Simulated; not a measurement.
# O interstitial in SnO₂: how the atoms around it move

An O interstitial in SnO₂, a crystal with space group P4₂/mnm: neutral, in a supercell of 73 atoms whose total spin moment was set to 2 μB. The atoms were relaxed with r²SCAN.

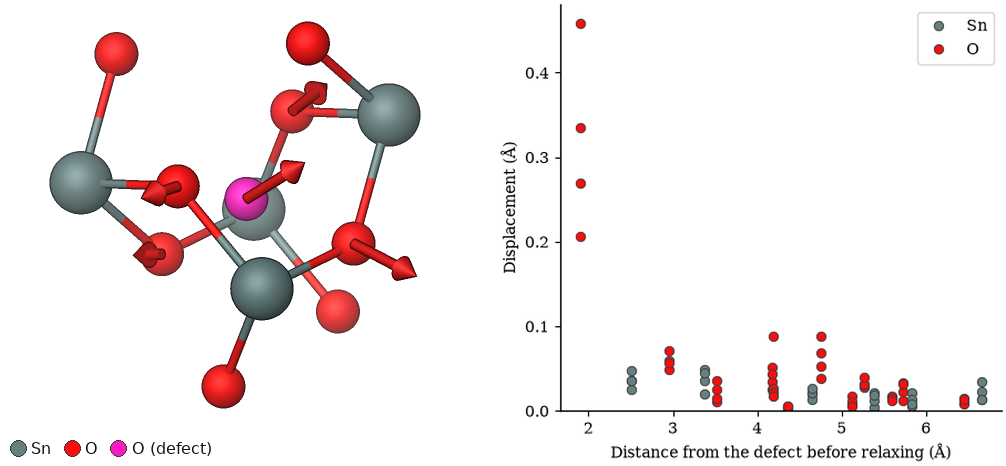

Left: the surroundings of the defect before relaxing, with arrows 3 times as long as the displacements. Right: how far each other atom moves.

The nearest neighbours of the O atom are four O. Their distance from it grows from 1.90 to 2.23 Å on average. They don't all do so alike: afterwards they lie between 2.08 and 2.52 Å away. Two Sn from farther out come as near as that, 2.13–2.45 Å away. O itself leaves the site's centre by 0.43 Å. The largest displacement of another atom is 0.46 Å; beyond 4.8 Å, half the shortest distance between a defect and its periodic image, no atom moves by more than 0.04 Å.

Measured cost: 11 min on 4 threads of Arm Neoverse V2, shared host (relaxation of atoms, r2SCAN, spin-polarised, Sn24O49, 73 atoms, k-mesh 1×1×1, cutoff 500 eV).
